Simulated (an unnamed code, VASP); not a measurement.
## HfO2: VASP beside the unnamed code

One calculation is typed for both programs; each brings its own data sets and cutoff. How far apart do they land?

Calculated with the unnamed code; plane waves, with VASP 6.6.1 beside it; elastic constants at PBEsol and zone-centre phonons at PBEsol.

## (1) The starting structure

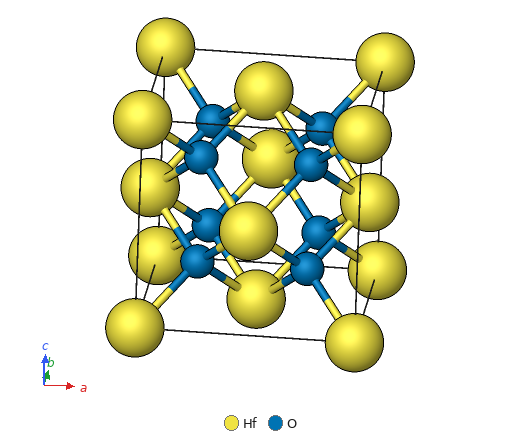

The starting structure, seen slightly off an axis (hafnium yellow, oxygen blue). This picture shows the conventional cell, with its axes. Some periodic images of atoms are drawn too.

## (2) VASP: elastic constants, PBEsol

Elastic constants are differences of stresses under small strains, so they test the stress and the mesh.

Lines of VASP's logs that name or quote its potential files are left out.

Contents of INCAR:

```
SYSTEM = HfO2
PREC = Accurate
ENCUT = 800
EDIFF = 1E-08
NELM = 100
ISMEAR = 0
SIGMA = 0.03
LREAL = .FALSE.
ALGO = Normal
GGA = PS
NBANDS = 17
LASPH = .TRUE.
LORBIT = 11
LWAVE = .FALSE.
LCHARG = .FALSE.
KPAR = 4
IBRION = 6
NFREE = 2
POTIM = 0.015
ISIF = 3
NSW = 1
```

Contents of POSCAR:

```
HfO2
1.0
    0.0000000000      2.5098606959      2.5098606959
    2.5098606959      0.0000000000      2.5098606959
    2.5098606959      2.5098606959      0.0000000000
Hf O
1 2
Direct
    0.0000000000      0.0000000000      0.0000000000
    0.7500000000      0.7500000000      0.7500000000
    0.2500000000      0.2500000000      0.2500000000
```

Contents of KPOINTS:

```
Automatic mesh
0
Gamma
10 10 10
0 0 0
```

The projector-augmented-wave data sets are Hf_pv and O (PBE family, release 64).

Started as:

```bash
$ mpirun -np 4 vasp_std
```

Numbers of over 12 decimals in the logs are rounded to 6 here.

What it wrote:

```text
[banner, memory and clock lines left out]
running    4 mpi-ranks, on    1 nodes
 distrk:  each k-point on    1 cores,    4 groups
 distr:  one band on    1 cores,    1 groups

 POSCAR found type information on POSCAR HfO
 POSCAR found :  2 types and       3 ions
|                                                                             |
|               ----> ADVICE to this user running VASP <----                  |
|                                                                             |
|     You enforced a specific xc type in the INCAR file but a different       |
|     [... a line on the potential file left out ...]
|     I HOPE YOU KNOW WHAT YOU ARE DOING!                                     |
|                                                                             |

 LDA part: xc-table for (Slater+PW92), standard interpolation
 POSCAR, INCAR and KPOINTS ok, starting setup
 FFT: planning ... GRIDC
 FFT: planning ... GRID_SOFT
 FFT: planning ... GRID
 WAVECAR not read
 entering main loop
       N       E                     dE             d eps       ncg     rms          rms(c)
DAV:   1     0.125957832954E+03    0.12596E+03   -0.16369E+04  1598   0.180E+03
DAV:   2    -0.315729462944E+02   -0.15753E+03   -0.15364E+03  2081   0.359E+02
DAV:   3    -0.368281610182E+02   -0.52552E+01   -0.52396E+01  1937   0.578E+01
DAV:   4    -0.368583532473E+02   -0.30192E-01   -0.30186E-01  2035   0.468E+00
DAV:   5    -0.368585297724E+02   -0.17653E-03   -0.17652E-03  1885   0.341E-01    0.523E+01
DAV:   6    -0.318155472651E+02    0.50430E+01   -0.20294E+01  1647   0.324E+01    0.442E+01
DAV:   7    -0.316952298521E+02    0.12032E+00   -0.66265E-01  1803   0.709E+00    0.291E+01
DAV:   8    -0.316648275122E+02    0.30402E-01   -0.20743E-01  1663   0.444E+00    0.749E+00
DAV:   9    -0.316500369134E+02    0.14791E-01   -0.45354E-02  1704   0.187E+00    0.244E+00
DAV:  10    -0.316498955089E+02    0.14140E-03   -0.29768E-03  1898   0.429E-01    0.110E-01
DAV:  11    -0.316498893009E+02    0.62080E-05   -0.15217E-04  1864   0.106E-01    0.147E-01
DAV:  12    -0.316498930514E+02   -0.37505E-05   -0.22977E-05  1722   0.356E-02    0.326E-02
DAV:  13    -0.316498934930E+02   -0.44160E-06   -0.72750E-07  2079   0.742E-03    0.774E-03
DAV:  14    -0.316498935634E+02   -0.70371E-07   -0.43431E-08  1772   0.170E-03    0.503E-04
DAV:  15    -0.316498935601E+02    0.32855E-08   -0.58839E-09  1201   0.588E-04
   1 F= -.31649894E+02 E0= -.31649894E+02  d E =-.250684E-26
[... from here on, the cycles between the ionic steps are left out ...]
   2 F= -.31637157E+02 E0= -.31637157E+02  d E =-.501413E-11
   9 F= -.31647528E+02 E0= -.31647528E+02  d E =-.865777E-27
  10 F= -.31647528E+02 E0= -.31647528E+02  d E =-.873548E-27
  11 F= -.31647528E+02 E0= -.31647528E+02  d E =-.873376E-27
  12 F= -.31647528E+02 E0= -.31647528E+02  d E =-.873750E-27
  13 F= -.31647528E+02 E0= -.31647528E+02  d E =-.874352E-27
  14 F= -.31649204E+02 E0= -.31649204E+02  d E =-.359804E-26
  15 F= -.31649204E+02 E0= -.31649204E+02  d E =-.361627E-26
  16 F= -.31648569E+02 E0= -.31648569E+02  d E =-.363592E-26
 Finite differences progress:
  Degree of freedom:   8/  8
  Displacement:        1/  2
  Total:              15/ 16
 bond charge predicted
       N       E                     dE             d eps       ncg     rms          rms(c)
DAV:   1    -0.316482479982E+02    0.32137E-03   -0.31834E+00  5867   0.123E+01    0.957E-01
DAV:   2    -0.316492095095E+02   -0.96151E-03   -0.26898E-02  7614   0.123E+00    0.735E-01
DAV:   3    -0.316485701881E+02    0.63932E-03   -0.14535E-03  7730   0.344E-01    0.251E-01
DAV:   4    -0.316485726824E+02   -0.24942E-05   -0.32966E-04  7429   0.144E-01    0.551E-02
DAV:   5    -0.316485703324E+02    0.23500E-05   -0.16142E-05  7024   0.340E-02    0.210E-02
DAV:   6    -0.316485693723E+02    0.96015E-06   -0.34461E-06  6838   0.169E-02    0.645E-03
DAV:   7    -0.316485693612E+02    0.11109E-07   -0.55078E-07  6166   0.598E-03    0.199E-03
DAV:   8    -0.316485693637E+02   -0.25816E-08   -0.17287E-08  5098   0.128E-03
  17 F= -.31648569E+02 E0= -.31648569E+02  d E =-.364350E-26
 Finite differences progress:
  Degree of freedom:   8/  8
  Displacement:        2/  2
  Total:              16/ 16
```

From OUTCAR (step 2):

```text
ion  position               nearest neighbor table
   1  0.000  0.000  0.000-   2 2.17   2 2.17   2 2.17   2 2.17   3 2.17   3 2.17   3 2.17   3 2.17

  LATTYP: Found a face centered cubic cell.
 ALAT       =     5.0197213918

 Subroutine GETGRP returns: Found 48 space group operations
 (whereof 48 operations were pure point group operations)

The static configuration has the point symmetry O_h .

 Found     47 irreducible k-points:

   k-points           NKPTS =     47   k-points in BZ     NKDIM =     47   number of bands    NBANDS=     17

   dimension x,y,z NGX =    36 NGY =   36 NGZ =   36
   dimension x,y,z NGXF=    72 NGYF=   72 NGZF=   72

   ENCUT  =  800.0 eV  58.80 Ry    7.67 a.u.   8.19  8.19  8.19*2*pi/ulx,y,z

   NELECT =      22.0000    total number of electrons

 k-points in reciprocal lattice and weights: Automatic mesh
   0.00000000  0.00000000  0.00000000       0.001
   0.10000000  0.00000000  0.00000000       0.008
   0.20000000  0.00000000  0.00000000       0.008
   0.30000000  0.00000000  0.00000000       0.008
   0.40000000  0.00000000  0.00000000       0.008
   0.50000000  0.00000000  0.00000000       0.004
   0.10000000  0.10000000  0.00000000       0.006
   0.20000000  0.10000000  0.00000000       0.024
   0.30000000  0.10000000  0.00000000       0.024
[...]
-0.30000000  0.40000000  0.20000000       0.024
  -0.30000000  0.50000000  0.20000000       0.012

 average (electrostatic) potential at core
       1 -36.6960       2 -69.3631       3 -69.3629

 E-fermi :   4.5997

 k-point     1 :       0.0000    0.0000    0.0000
  band No.  band energies     occupation
    ...
      7      -1.2025      2.00000
      8      -1.1843      2.00000
      9       3.7430      2.00000
     10       3.7543      2.00000
     11       3.7650      2.00000
     12       8.2365      0.00000
     13       8.2378      0.00000
     14      10.2730      0.00000
     15      15.1327      0.00000
     16      15.1885      0.00000
    ...

 k-point     2 :       0.1000    0.0000    0.0000
  band No.  band energies     occupation
    ...
      7      -1.0972      2.00000
      8      -0.8992      2.00000
      9       3.4352      2.00000
     10       3.5485      2.00000
     11       3.5609      2.00000
     12       8.4476      0.00000
     13       8.4549      0.00000
     14      10.6959      0.00000
     15      14.6148      0.00000
     16      14.9822      0.00000
    ...

 k-point     3 :       0.2000    0.0000    0.0000
  band No.  band energies     occupation
    ...
      7      -0.8323      2.00000
      8      -0.1642      2.00000
      9       2.7414      2.00000
     10       3.1229      2.00000
     11       3.1285      2.00000
     12       8.8505      0.00000
     13       8.8713      0.00000
     14      11.4349      0.00000
     15      13.8118      0.00000
     16      14.5815      0.00000
    ...

  Total        0.0241632      0.0197593      0.0197593      0.0000000     -0.1209304      0.0000000
  in kB        1.2242976      1.0011582      1.0011582      0.0000000     -6.1272736      0.0000000
  external PRESSURE =       1.0755380 kB  Pullay stress =       0.0000000 kB

  energy-cutoff  :      800.00
  volume of cell :       31.62
      direct lattice vectors                 reciprocal lattice vectors
     0.000000000  2.509860696  2.509860696    -0.199214244  0.199214244  0.199214244
     2.509860696  0.000000000  2.509860696     0.199214244 -0.199214244  0.199214244
     2.509860696  2.509860696  0.000000000     0.199214244  0.199214244 -0.199214244

 POSITION                                       TOTAL-FORCE (eV/Angst)
 -----------------------------------------------------------------------------------
      0.00000      0.00000      0.00000        -0.045922      0.000000      0.000000
      3.74979      3.76479      3.76479         0.176618     -0.000000     -0.000000
      1.25493      1.25493      1.25493        -0.130696      0.000000      0.000000
 -----------------------------------------------------------------------------------
    total drift:                               -0.000092      0.000000      0.000000

  FREE ENERGIE OF THE ION-ELECTRON SYSTEM (eV)
  ---------------------------------------------------
  free  energy   TOTEN  =       -31.6485693637 eV

  energy  without entropy=      -31.6485693637  energy(sigma->0) =      -31.64856936

  SYMMETRIZED ELASTIC MODULI (kBar)
 Direction    XX          YY          ZZ          XY          YZ          ZX
 --------------------------------------------------------------------------------
 XX        5980.5943   1112.2227   1112.2227      0.0000      0.0000      0.0000
 YY        1112.2227   5980.5943   1112.2227     -0.0000      0.0000      0.0000
 ZZ        1112.2227   1112.2227   5980.5943      0.0000     -0.0000     -0.0000
 XY           0.0000     -0.0000      0.0000   1068.7974      0.0000      0.0000
 YZ           0.0000      0.0000     -0.0000      0.0000   1068.7974      0.0000
 ZX           0.0000      0.0000     -0.0000      0.0000      0.0000   1068.7974
 --------------------------------------------------------------------------------

 Eigenvectors and eigenvalues of the dynamical matrix
 ----------------------------------------------------

   1 f  =   17.686960 THz   111.130449 2PiTHz  589.973488 cm-1    73.147357 meV
             X         Y         Z           dx          dy          dz
      0.000000  0.000000  0.000000    -0.000000   -0.000000    0.000000
      3.764791  3.764791  3.764791     0.674757    0.211430    0.000000
      1.254930  1.254930  1.254930    -0.674757   -0.211430    0.000000

   2 f  =   17.686960 THz   111.130449 2PiTHz  589.973488 cm-1    73.147357 meV
             X         Y         Z           dx          dy          dz
      0.000000  0.000000  0.000000    -0.000000    0.000000   -0.000000
      3.764791  3.764791  3.764791    -0.000000    0.000000   -0.707107
      1.254930  1.254930  1.254930     0.000000   -0.000000    0.707107

   3 f  =   17.686960 THz   111.130449 2PiTHz  589.973488 cm-1    73.147357 meV
             X         Y         Z           dx          dy          dz
      0.000000  0.000000  0.000000    -0.000000   -0.000000   -0.000000
      3.764791  3.764791  3.764791    -0.211430    0.674757    0.000000
      1.254930  1.254930  1.254930     0.211430   -0.674757   -0.000000

   4 f  =    7.424123 THz    46.647142 2PiTHz  247.642093 cm-1    30.703693 meV
             X         Y         Z           dx          dy          dz
      0.000000  0.000000  0.000000    -0.362082   -0.144940    0.016614
      3.764791  3.764791  3.764791     0.603833    0.241711   -0.027706
      1.254930  1.254930  1.254930     0.603833    0.241711   -0.027706

   5 f  =    7.424123 THz    46.647142 2PiTHz  247.642093 cm-1    30.703693 meV
             X         Y         Z           dx          dy          dz
      0.000000  0.000000  0.000000     0.145099   -0.362399    0.000712
      3.764791  3.764791  3.764791    -0.241977    0.604361   -0.001187
      1.254930  1.254930  1.254930    -0.241977    0.604361   -0.001187

   6 f  =    7.424123 THz    46.647142 2PiTHz  247.642093 cm-1    30.703693 meV
             X         Y         Z           dx          dy          dz
      0.000000  0.000000  0.000000    -0.015159   -0.006836   -0.390014
      3.764791  3.764791  3.764791     0.025280    0.011399    0.650413
      1.254930  1.254930  1.254930     0.025280    0.011399    0.650413

   7 f/i=    0.003730 THz     0.023435 2PiTHz    0.124411 cm-1     0.015425 meV
             X         Y         Z           dx          dy          dz
      0.000000  0.000000  0.000000     0.626271   -0.674796    0.006952
      3.764791  3.764791  3.764791     0.187768   -0.202317    0.002084
      1.254930  1.254930  1.254930     0.187768   -0.202317    0.002084

   8 f/i=    0.003730 THz     0.023435 2PiTHz    0.124411 cm-1     0.015425 meV
             X         Y         Z           dx          dy          dz
      0.000000  0.000000  0.000000    -0.582751   -0.545570   -0.458658
      3.764791  3.764791  3.764791    -0.174720   -0.163573   -0.137515
      1.254930  1.254930  1.254930    -0.174720   -0.163573   -0.137515

   9 f/i=    0.003730 THz     0.023435 2PiTHz    0.124411 cm-1     0.015425 meV
             X         Y         Z           dx          dy          dz
      0.000000  0.000000  0.000000    -0.340293   -0.307598    0.798246
      3.764791  3.764791  3.764791    -0.102026   -0.092224    0.239330
      1.254930  1.254930  1.254930    -0.102026   -0.092224    0.239330

 ELASTIC MODULI CONTR FROM IONIC RELAXATION (kBar)
 Direction    XX          YY          ZZ          XY          YZ          ZX
 --------------------------------------------------------------------------------
 XX          -0.0000      0.0000     -0.0000     -0.0000      0.0000     -0.0000
 YY           0.0000     -0.0000     -0.0000     -0.0000      0.0000      0.0000
 ZZ          -0.0000     -0.0000     -0.0000      0.0000      0.0000     -0.0000
 XY          -0.0000     -0.0000      0.0000   -320.6193     -0.0000      0.0000
 YZ           0.0000      0.0000      0.0000     -0.0000   -320.6193      0.0000
 ZX          -0.0000      0.0000     -0.0000      0.0000      0.0000   -320.6193
 --------------------------------------------------------------------------------

 TOTAL ELASTIC MODULI (kBar)
 Direction    XX          YY          ZZ          XY          YZ          ZX
 --------------------------------------------------------------------------------
 XX        5980.5943   1112.2227   1112.2227      0.0000      0.0000     -0.0000
 YY        1112.2227   5980.5943   1112.2227     -0.0000      0.0000      0.0000
 ZZ        1112.2227   1112.2227   5980.5943      0.0000     -0.0000     -0.0000
 XY           0.0000     -0.0000      0.0000    748.1781     -0.0000      0.0000
 YZ           0.0000      0.0000     -0.0000     -0.0000    748.1781      0.0000
 ZX          -0.0000      0.0000     -0.0000      0.0000      0.0000    748.1781
 --------------------------------------------------------------------------------

 total charge
# of ion       s       p       d       tot
------------------------------------------
    1        0.302   6.621   1.429   8.352
    2        1.553   3.553   0.000   5.106
    3        1.553   3.553   0.000   5.106
--------------------------------------------------
tot          3.409  13.727   1.429  18.564

[... 3 further parts left out ...]
```

CONTCAR:

```
HfO2
   1.00000000000000
     0.0000000000000000    2.5098606959000000    2.5098606959000000
     2.5098606959000000    0.0000000000000000    2.5098606959000000
     2.5098606959000000    2.5098606959000000    0.0000000000000000
  Hf              O
     1     2
Direct
     0.0000000000000000    0.0000000000000000    0.0000000000000000
     0.7529882136535511    0.7470117863464487    0.7470117863464486
     0.2500000000000000    0.2500000000000000    0.2500000000000000
```

The last energy, forces, stress and levels in OUTCAR belong to the last displaced cell, not to the cell of POSCAR. Harder data sets than Hf_pv exist (the GW ones), and pressures, volumes and forces can shift noticeably with them.

[end of part 1 of 2]

[Lines on the potential files, build, host, timing and source positions are cut from VASP's logs without a mark.]

[Logs are printed without paths, hosts, clocks, repeated set-up lines and the standing remarks that a program may print on its own settings, such as how far it seeks lower states.]

[Hosts, paths, dates, database ids (printed as entryN), source tags and the programs' standing remarks are cut or masked in the printed files.]
